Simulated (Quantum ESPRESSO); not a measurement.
# HoTe: parallel and opposed starts

A self-consistent run ends on one state, which hangs on the start. Several orders of HoTe are started in Quantum ESPRESSO and their energies compared.

Program: Quantum ESPRESSO 7.5. Level of theory: PBE with U = 7.5 eV on Ho f (atomic projectors); plane waves with SSSP 1.3 efficiency PBE potentials, no spin-orbit coupling. Results are calculated unless marked as measured.

**1. The structure**

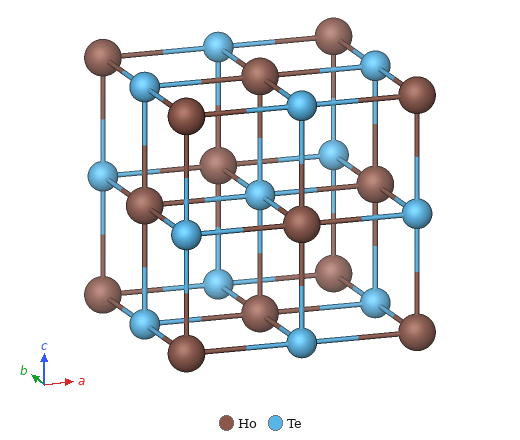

The cell as given, slightly off an axis (holmium brown, tellurium blue). This picture shows the conventional cell, with its axes. Some periodic images of atoms are drawn too.

The cell comes from the Crystallography Open Database.

**2. Start 1: ferro +**

The signs are those of the starting moments on the seeded atoms, the atoms that are given a moment.

Contents of pw.in:

```
&CONTROL
  calculation = 'scf'
  prefix = 'pwscf'
  outdir = './tmp'
  pseudo_dir = './pseudo'
  disk_io = 'nowf'
/
&SYSTEM
  ibrav = 0
  celldm(1) = 8
  nat = 2
  ntyp = 2
  ecutwfc = 50
  ecutrho = 400
  nbnd = 22
  occupations = 'smearing'
  smearing = 'fd'
  degauss = 0.00367493
  nspin = 2
  starting_magnetization(1) = 0.1905
  starting_magnetization(2) = 0
/
&ELECTRONS
  conv_thr = 4d-09
  electron_maxstep = 150
  mixing_beta = 0.3
/
ATOMIC_SPECIES
Ho    164.9303 Ho.paw.z_21.atompaw.wentzcovitch.v1.2.upf
Te    127.6000 Te_pbe_v1.uspp.F.UPF
CELL_PARAMETERS alat
   0.0000000000000    0.7192770061857    0.7192770061857
   0.7192770061857    0.0000000000000    0.7192770061857
   0.7192770061857    0.7192770061857    0.0000000000000
ATOMIC_POSITIONS crystal
Ho      0.0000000000    0.0000000000    0.0000000000
Te      0.5000000000    0.5000000000    0.5000000000
K_POINTS automatic
6 6 6 0 0 0
HUBBARD {atomic}
U Ho-4f 7.5000
```

Command:

```sh
> OMP_NUM_THREADS=1 mpirun -n 2 pw.x -nk 2 -in pw.in > pw.out
```

The program printed:

```text
Program PWSCF v.7.5 starts
     [... lines left out ...]
     number of atoms/cell      =            2
     [... lines left out ...]
     number of electrons       =        27.00
     number of Kohn-Sham states=           22
     kinetic-energy cutoff     =      50.0000  Ry
     charge density cutoff     =     400.0000  Ry
     scf convergence threshold =      4.0E-09
     [... lines left out ...]
     48 Sym. Ops., with inversion, found
     [... lines left out ...]
     number of k points=    16  Fermi-Dirac smearing, width (Ry)=  0.0037
     [... lines left out ...]
     iteration #137     ecut=    50.00 Ry     beta= 0.30
     [... lines left out ...]
[key lines of the parts left out:]
total energy              =    -856.19206152 Ry
total magnetization       =     3.95 Bohr mag/cell
```

Elapsed: 5.6 min, on 2 MPI ranks of Arm Neoverse V2, shared host; peak memory 0.67 GiB.

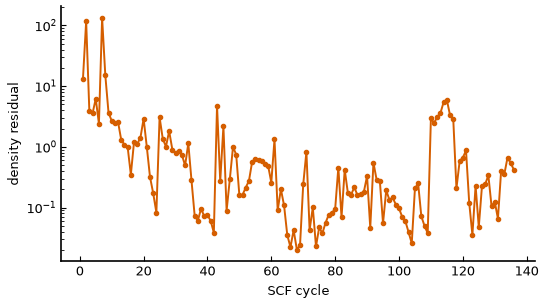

Residual by cycle in this run.

The run was cut off at its time limit.

After 136 cycles the residual stands at 0.42.

**3. Run 2 (antiferro q=(0,0,1/2) +−)**

The cell is doubled to 4 atoms to hold this order. The wavevector q is in fractions of the reciprocal vectors of the crystal's primitive cell, as the cells of these inputs are built from it; moments change sign between cells as cos(2π q·R).

Contents of pw.in:

```
&CONTROL
  calculation = 'scf'
  prefix = 'pwscf'
  outdir = './tmp'
  pseudo_dir = './pseudo'
  disk_io = 'nowf'
/
&SYSTEM
  ibrav = 0
  celldm(1) = 8
  nat = 4
  ntyp = 3
  ecutwfc = 50
  ecutrho = 400
  nbnd = 36
  occupations = 'smearing'
  smearing = 'fd'
  degauss = 0.00367493
  nspin = 2
  starting_magnetization(1) = 0.1905
  starting_magnetization(2) = -0.1905
  starting_magnetization(3) = 0
/
&ELECTRONS
  conv_thr = 8d-09
  electron_maxstep = 150
  mixing_beta = 0.3
/
ATOMIC_SPECIES
Ho1   164.9303 Ho.paw.z_21.atompaw.wentzcovitch.v1.2.upf
Ho2   164.9303 Ho.paw.z_21.atompaw.wentzcovitch.v1.2.upf
Te    127.6000 Te_pbe_v1.uspp.F.UPF
CELL_PARAMETERS alat
   0.0000000000000    0.7192770061857    0.7192770061857
   0.7192770061857    0.0000000000000    0.7192770061857
   1.4385540123714    1.4385540123714    0.0000000000000
ATOMIC_POSITIONS crystal
Ho1     0.0000000000    0.0000000000    0.0000000000
Ho2     0.0000000000    0.0000000000    0.5000000000
Te      0.5000000000    0.5000000000    0.2500000000
Te      0.5000000000    0.5000000000    0.7500000000
K_POINTS automatic
6 6 3 0 0 0
HUBBARD {atomic}
U Ho1-4f 7.5000
U Ho2-4f 7.5000
```

The program printed:

```text
[banner, memory and clock lines left out]
Program PWSCF v.7.5 starts

     file Ho.paw.z_21.atompaw.wentzcovitch.v1.2.upf: wavefunction(s)  6S 0P 5D 0D 4F 0F renormalized
     file Ho.paw.z_21.atompaw.wentzcovitch.v1.2.upf: wavefunction(s)  6S 0P 5D 0D 4F 0F renormalized
     Message from routine setup:
     using ibrav=0 with symmetry is DISCOURAGED, use correct ibrav instead

     bravais-lattice index     =            0
     lattice parameter (alat)  =       8.0000  a.u.
     unit-cell volume          =     762.1114 (a.u.)^3
     number of atoms/cell      =            4
     number of atomic types    =            3
     number of electrons       =        54.00
     number of Kohn-Sham states=           36
     kinetic-energy cutoff     =      50.0000  Ry
     charge density cutoff     =     400.0000  Ry
     scf convergence threshold =      8.0E-09
     mixing beta               =       0.3000
     number of iterations used =            8  plain     mixing
     Exchange-correlation= SLA  PW   PBE  PBE
                           (   1   4   3   4   0   0   0)
     Hubbard projectors: atomic
     Hubbard parameters of DFT+U (Dudarev formulation) in eV:
     U(Ho1-4f) =  7.5000
     U(Ho2-4f) =  7.5000

     Internal variables: lda_plus_u =T, lda_plus_u_kind = 0

     Internal variables: orbital_resolved =F, hub_pot_fix =F, apply_U = F

     celldm(1)=   8.000000  celldm(2)=   0.000000  celldm(3)=   0.000000
     celldm(4)=   0.000000  celldm(5)=   0.000000  celldm(6)=   0.000000

     crystal axes: (cart. coord. in units of alat)
               a(1) = (   0.000000   0.719277   0.719277 )
               a(2) = (   0.719277   0.000000   0.719277 )
               a(3) = (   1.438554   1.438554   0.000000 )

     reciprocal axes: (cart. coord. in units 2 pi/alat)
               b(1) = ( -0.695142  0.695142  0.695142 )
               b(2) = (  0.695142 -0.695142  0.695142 )
               b(3) = (  0.347571  0.347571 -0.347571 )

     PseudoPot. # 1 for Ho read from file:
     Ho.paw.z_21.atompaw.wentzcovitch.v1.2.upf
     Pseudo is Projector augmented-wave + core cor, Zval = 21.0

     PseudoPot. # 2 for Ho read from file:
     Ho.paw.z_21.atompaw.wentzcovitch.v1.2.upf
     Pseudo is Projector augmented-wave + core cor, Zval = 21.0

     PseudoPot. # 3 for Te read from file:
     Te_pbe_v1.uspp.F.UPF
     Pseudo is Ultrasoft + core correction, Zval =  6.0

     atomic species   valence    mass     pseudopotential
     Ho1              21.00   164.93030     Ho( 1.00)
     Ho2              21.00   164.93030     Ho( 1.00)
     Te                6.00   127.60000     Te( 1.00)

     Starting magnetic structure
     atomic species   magnetization
     Ho1             0.191
     Ho2            -0.191
     Te              0.000

     12 Sym. Ops., with inversion, found

   Cartesian axes

     site n.     atom                  positions (alat units)
         1        Ho1    tau(   1) = (   0.0000000   0.0000000   0.0000000  )
         2        Ho2    tau(   2) = (   0.7192770   0.7192770   0.0000000  )
         3        Te     tau(   3) = (   0.7192770   0.7192770   0.7192770  )
         4        Te     tau(   4) = (   1.4385540   1.4385540   0.7192770  )

     number of k points=    16  Fermi-Dirac smearing, width (Ry)=  0.0037
                       cart. coord. in units 2pi/alat
        k(    1) = (   0.0000000   0.0000000   0.0000000), wk =   0.0092593
        k(    2) = (   0.1158571   0.1158571  -0.1158571), wk =   0.0185185
        k(    3) = (   0.1158571  -0.1158571   0.1158571), wk =   0.0555556
        k(    4) = (   0.2317142  -0.0000000   0.0000000), wk =   0.0555556
        k(    5) = (  -0.0000000  -0.2317142   0.2317142), wk =   0.0555556
        [... 11 further k-points ...]

     Dense  grid:   102907 G-vectors     FFT dimensions: (  54,  54, 108)

     Smooth grid:    36371 G-vectors     FFT dimensions: (  40,  40,  75)

     Generating pointlists ...
     new r_m :   0.2967 (alat units)  2.3736 (a.u.) for type    1
     new r_m :   0.2967 (alat units)  2.3736 (a.u.) for type    2
     new r_m :   0.2967 (alat units)  2.3736 (a.u.) for type    3

     Initial potential from superposition of free atoms

     starting charge      53.9910, renormalised to      54.0000

     STARTING HUBBARD OCCUPATIONS:

     =================== HUBBARD OCCUPATIONS ===================
     ------------------------ ATOM    1 ------------------------
     Tr[ns(  1)] (up, down, total) =   7.00000  3.00000 10.00000
     Atomic magnetic moment for atom   1 =   4.00000
     [... lines left out ...]
     ------------------------ ATOM    2 ------------------------
     Tr[ns(  2)] (up, down, total) =   3.00000  7.00000 10.00000
     Atomic magnetic moment for atom   2 =  -4.00000
     [... lines left out ...]
     Number of occupied Hubbard levels =   20.0000

     Atomic wfc used for Hubbard projectors are NOT orthogonalized

     Starting wfcs are   72 randomized atomic wfcs
     Checking if some PAW data can be deallocated...

     Self-consistent Calculation

     iteration #  1     ecut=    50.00 Ry     beta= 0.30
     Davidson diagonalization with overlap
     ethr =  1.00E-02,  avg # of iterations =  2.0

     =================== HUBBARD OCCUPATIONS ===================
     ------------------------ ATOM    1 ------------------------
     Tr[ns(  1)] (up, down, total) =   7.01479  6.56861 13.58340
     Atomic magnetic moment for atom   1 =   0.44618
     [... lines left out ...]
     ------------------------ ATOM    2 ------------------------
     Tr[ns(  2)] (up, down, total) =   2.18890  7.01444  9.20334
     Atomic magnetic moment for atom   2 =  -4.82555
     [... lines left out ...]
     Number of occupied Hubbard levels =   22.7867

     total energy              =   -1706.31836063 Ry
     estimated scf accuracy    <       9.21223044 Ry

     total magnetization       =    -4.43 Bohr mag/cell
     absolute magnetization    =     5.63 Bohr mag/cell

     iteration #  2     ecut=    50.00 Ry     beta= 0.30
     Davidson diagonalization with overlap
     ethr =  1.00E-02,  avg # of iterations =  6.3

     total energy              =   -1709.11037411 Ry
     estimated scf accuracy    <     180.24314930 Ry

     total magnetization       =    -0.72 Bohr mag/cell
     absolute magnetization    =     0.83 Bohr mag/cell

     [... further iterations left out ...]

     iteration # 58     ecut=    50.00 Ry     beta= 0.30
     Davidson diagonalization with overlap
     ethr =  2.24E-11,  avg # of iterations =  7.4

     total energy              =   -1712.52093452 Ry
     estimated scf accuracy    <       0.00000001 Ry

     total magnetization       =     0.00 Bohr mag/cell
     absolute magnetization    =     6.22 Bohr mag/cell

     iteration # 59     ecut=    50.00 Ry     beta= 0.30
     Davidson diagonalization with overlap
     ethr =  2.24E-11,  avg # of iterations =  8.8

     Magnetic moment per site  (integrated on atomic sphere of radius R)
     atom   1 (R=0.297)  charge= 19.0696  magn=  3.0451
     atom   2 (R=0.297)  charge= 19.0697  magn= -3.0450
     atom   3 (R=0.297)  charge=  4.2498  magn=  0.0000
     atom   4 (R=0.297)  charge=  4.2498  magn=  0.0000

     End of self-consistent calculation

     =================== HUBBARD OCCUPATIONS ===================
     ------------------------ ATOM    1 ------------------------
     Tr[ns(  1)] (up, down, total) =   6.97420  3.93392 10.90812
     Atomic magnetic moment for atom   1 =   3.04029
     [... lines left out ...]
     ------------------------ ATOM    2 ------------------------
     Tr[ns(  2)] (up, down, total) =   3.93400  6.97419 10.90819
     Atomic magnetic moment for atom   2 =  -3.04020
     [... lines left out ...]
     Number of occupied Hubbard levels =   21.8163

     [... lines left out ...]
     the Fermi energy is    10.9350 ev

!    total energy              =   -1712.52093541 Ry
     estimated scf accuracy    <          5.5E-09 Ry
     smearing contrib. (-TS)   =      -0.00029120 Ry
     internal energy E=F+TS    =   -1712.52064421 Ry

     The total energy is F=E-TS. E is the sum of the following terms:
     one-electron contribution =    -486.05566572 Ry
     hartree contribution      =     260.75726361 Ry
     xc contribution           =     -90.79842711 Ry
     ewald contribution        =    -427.78927228 Ry
     Hubbard energy            =       0.05443631 Ry
     one-center paw contrib.   =    -968.68897901 Ry

     total magnetization       =     0.00 Bohr mag/cell
     absolute magnetization    =     6.22 Bohr mag/cell

     convergence has been achieved in  59 iterations
```

The job ended after 8.5 min (2 MPI ranks; peak memory 1.3 GiB; 17 min of CPU time).

Spin moment in the atom's sphere by atom:

```csv
atom,spin moment in the atom's sphere (μB)
Ho1,3.05
Ho2,-3.04
Te3,0.00
Te4,0.00
```

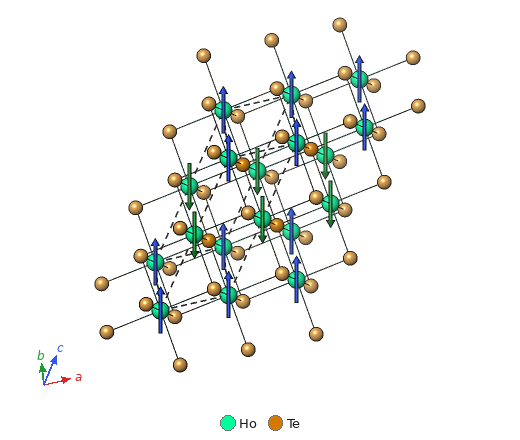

Spin moment in the atom's sphere as arrows, the longest 3.05 μB. Up and down stand for the sign. Arrows give size and sign along the axis of quantisation, drawn up and down the page. The two directions have two colours. 2×1×1 cells are drawn. Some periodic images of atoms are drawn too.

Read from the output:

```yaml
smearing_term_ts: 0.003962 eV
magnetization: 0 μB
absolute_magnetization: 6.219 μB
final_state: antiferromagnetic
```

**4. Run 3, typed as antiferro q=(0,1/2,1/2) +−**

This order needs a doubled cell of 4 atoms.

Changes to pw.in since step 3:

```diff
@@ -34,11 +34,11 @@
    0.0000000000000    0.7192770061857    0.7192770061857
-   0.7192770061857    0.0000000000000    0.7192770061857
-   1.4385540123714    1.4385540123714    0.0000000000000
+   1.4385540123714    0.0000000000000    1.4385540123714
+   1.4385540123714    0.7192770061857    0.7192770061857
 ATOMIC_POSITIONS crystal
 Ho1     0.0000000000    0.0000000000    0.0000000000
-Ho2     0.0000000000    0.0000000000    0.5000000000
-Te      0.5000000000    0.5000000000    0.2500000000
-Te      0.5000000000    0.5000000000    0.7500000000
+Ho2     0.0000000000    0.5000000000    0.0000000000
+Te      0.5000000000    0.0000000000    0.5000000000
+Te      0.5000000000    0.5000000000    0.5000000000
 K_POINTS automatic
-6 6 3 0 0 0
+6 3 6 0 0 0
 HUBBARD {atomic}
```

The program printed:

```text
     [... lines left out ...]
Program PWSCF v.7.5 starts
     [... lines left out ...]
     number of atoms/cell      =            4
     [... lines left out ...]
     number of electrons       =        54.00
     number of Kohn-Sham states=           36
     kinetic-energy cutoff     =      50.0000  Ry
     charge density cutoff     =     400.0000  Ry
     scf convergence threshold =      8.0E-09
     [... lines left out ...]
     16 Sym. Ops., with inversion, found
     [... lines left out ...]
     number of k points=    20  Fermi-Dirac smearing, width (Ry)=  0.0037
     [... lines left out ...]
     iteration # 90     ecut=    50.00 Ry     beta= 0.30
     [... lines left out ...]
     Magnetic moment per site  (integrated on atomic sphere of radius R)
     atom   1 (R=0.297)  charge= 18.8290  magn=  3.7593
     atom   2 (R=0.297)  charge= 19.0772  magn= -3.0386
     atom   3 (R=0.297)  charge=  4.2351  magn=  0.0016
     atom   4 (R=0.297)  charge=  4.2298  magn= -0.0108
     [... lines left out ...]
     Tr[ns(  1)] (up, down, total) =   7.01347  3.29634 10.30981
     [... lines left out ...]
     Tr[ns(  2)] (up, down, total) =   3.93155  6.97306 10.90461
     [... lines left out ...]
     the Fermi energy is    11.9429 ev
!    total energy              =   -1712.44470507 Ry
     estimated scf accuracy    <          5.0E-09 Ry
     smearing contrib. (-TS)   =      -0.00273463 Ry
     [... lines left out ...]
     total magnetization       =     0.72 Bohr mag/cell
     absolute magnetization    =     6.90 Bohr mag/cell
     convergence has been achieved in  90 iterations
```

Run time: 17 min. Hardware: 2 MPI ranks; peak memory 1.4 GiB; 33 min of CPU time.

Spin moment in the atom's sphere by atom:

| atom | spin moment in the atom's sphere (μB) |
| --- | --- |
| Ho1 | 3.76 |
| Ho2 | -3.04 |
| Te3 | 0.00 |
| Te4 | -0.01 |

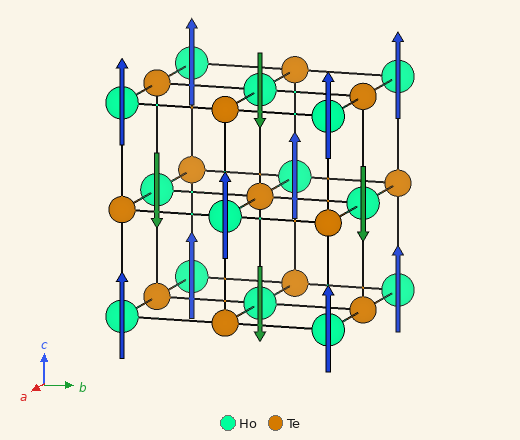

Spin moment in the atom's sphere as arrows, the longest 3.76 μB. Up and down stand for the sign. Arrows give size and sign along the axis of quantisation, drawn up and down the page. The two directions have two colours. Some periodic images of atoms are drawn too.

This step gave:

```yaml
smearing_term_ts: 0.03721 eV
magnetization: 0.724 μB
absolute_magnetization: 6.897 μB
final_state: ferrimagnetic
```

**5. Run 4, typed as no spin polarisation**

Contents of pw.in:

```
&CONTROL
  calculation = 'scf'
  prefix = 'pwscf'
  outdir = './tmp'
  pseudo_dir = './pseudo'
  disk_io = 'nowf'
/
&SYSTEM
  ibrav = 0
  celldm(1) = 8
  nat = 2
  ntyp = 2
  ecutwfc = 50
  ecutrho = 400
  nbnd = 20
  occupations = 'smearing'
  smearing = 'fd'
  degauss = 0.00367493
/
&ELECTRONS
  conv_thr = 4d-09
  electron_maxstep = 150
  mixing_beta = 0.3
/
ATOMIC_SPECIES
Ho    164.9303 Ho.paw.z_21.atompaw.wentzcovitch.v1.2.upf
Te    127.6000 Te_pbe_v1.uspp.F.UPF
CELL_PARAMETERS alat
   0.0000000000000    0.7192770061857    0.7192770061857
   0.7192770061857    0.0000000000000    0.7192770061857
   0.7192770061857    0.7192770061857    0.0000000000000
ATOMIC_POSITIONS crystal
Ho      0.0000000000    0.0000000000    0.0000000000
Te      0.5000000000    0.5000000000    0.5000000000
K_POINTS automatic
6 6 6 0 0 0
HUBBARD {atomic}
U Ho-4f 7.5000
```

The program printed:

```text
     [... lines left out ...]
Program PWSCF v.7.5 starts
     [... lines left out ...]
     number of atoms/cell      =            2
     [... lines left out ...]
     number of electrons       =        27.00
     number of Kohn-Sham states=           20
     kinetic-energy cutoff     =      50.0000  Ry
     charge density cutoff     =     400.0000  Ry
     scf convergence threshold =      4.0E-09
     [... lines left out ...]
     48 Sym. Ops., with inversion, found
     [... lines left out ...]
     number of k points=    16  Fermi-Dirac smearing, width (Ry)=  0.0037
     [... lines left out ...]
     iteration # 63     ecut=    50.00 Ry     beta= 0.30
     [... lines left out ...]
     Tr[ns(  1)] =  10.95772
     [... lines left out ...]
     the Fermi energy is    10.9925 ev
!    total energy              =    -855.49899221 Ry
     estimated scf accuracy    <          3.2E-09 Ry
     smearing contrib. (-TS)   =      -0.01736642 Ry
     [... lines left out ...]
     convergence has been achieved in  63 iterations
```

Elapsed: 80 s, on 2 MPI ranks; peak memory 0.63 GiB.

This step gave:

- smearing term TS: 0.2363 eV
- final state: non-magnetic (no spin polarisation)

**6. Energies of the orders**

An order is kept where moments of 0.15 μB or more survive with the typed signs; meshes match where a doubled cell samples the same k points as the first cell.

Ferrimagnetic means that a moment over 0.15 μB on a transition or rare-earth metal, induced ones included, opposes the net moment. Orders:

| start | final state | typed order kept | energy over the lowest (meV a seeded atom) | largest site moment (μB) | net moment (μB a cell of the first run) | mesh matched | CPU time (s) |
| --- | --- | --- | --- | --- | --- | --- | --- |
| antiferro q=(0,0,1/2) +- | antiferromagnetic | yes | 0 | 3.045 | 0 | yes | 1014 |
| antiferro q=(0,1/2,1/2) +- | ferrimagnetic | yes | 518.6 | 3.759 | 0.3619 | yes | 1993 |
| no spin polarisation | non-magnetic | - | 10360 | 0 | 0 | yes | 160.4 |

**7. Fillings of the first corrected shells**

| start | type | spin | occupation numbers |
| --- | --- | --- | --- |
| antiferro q=(0,0,1/2) +- | Ho1 | up | 0.994 0.995 0.995 0.997 0.998 0.998 0.998 |
| antiferro q=(0,0,1/2) +- | Ho1 | down | 0.001 0.002 0.002 0.979 0.979 0.983 0.988 |
| antiferro q=(0,0,1/2) +- | Ho2 | up | 0.001 0.002 0.002 0.979 0.979 0.983 0.988 |
| antiferro q=(0,0,1/2) +- | Ho2 | down | 0.994 0.995 0.995 0.997 0.998 0.998 0.998 |
| antiferro q=(0,1/2,1/2) +- | Ho1 | up | 1.002 1.002 1.002 1.002 1.002 1.002 1.002 |
| antiferro q=(0,1/2,1/2) +- | Ho1 | down | 0.002 0.004 0.145 0.145 1.000 1.000 1.001 |
| antiferro q=(0,1/2,1/2) +- | Ho2 | up | 0.001 0.001 0.001 0.977 0.980 0.980 0.992 |
| antiferro q=(0,1/2,1/2) +- | Ho2 | down | 0.993 0.994 0.994 0.997 0.998 0.998 0.998 |

**8. Results**

```json
{
 "moments, largest by run": "3.05, 3.76, 0 μB",
 "spread of the energies of the runs with moments": "519 meV a seeded atom"
}
```

In words: Under a U these runs seem to end in unlike orbital states: the fillings of their corrected shells differ, or their energies lie too far apart for exchange alone. The differences are then no exchange energies, and the ranking says little of the magnetic order. Seeding all runs from one set of occupation matrices is the usual remedy. Open 4f shells have many stationary orbital fillings, so the state need not be the lowest, and spin-only moments miss the orbital part.

[Logs and program files are shortened in this print: banners, set-up blocks, solver, clock and traceback lines can be left out without a mark of their own.]

[Logs are printed without paths, hosts, clocks, repeated set-up lines and the standing remarks that a program may print on its own settings, such as how far it seeks lower states.]

[Hosts, paths, dates, database ids (printed as entryN), source tags and the programs' standing remarks are cut or masked in the printed files.]

[Where a cell is said to come from a database of computed structures, the database is the Materials Project.]
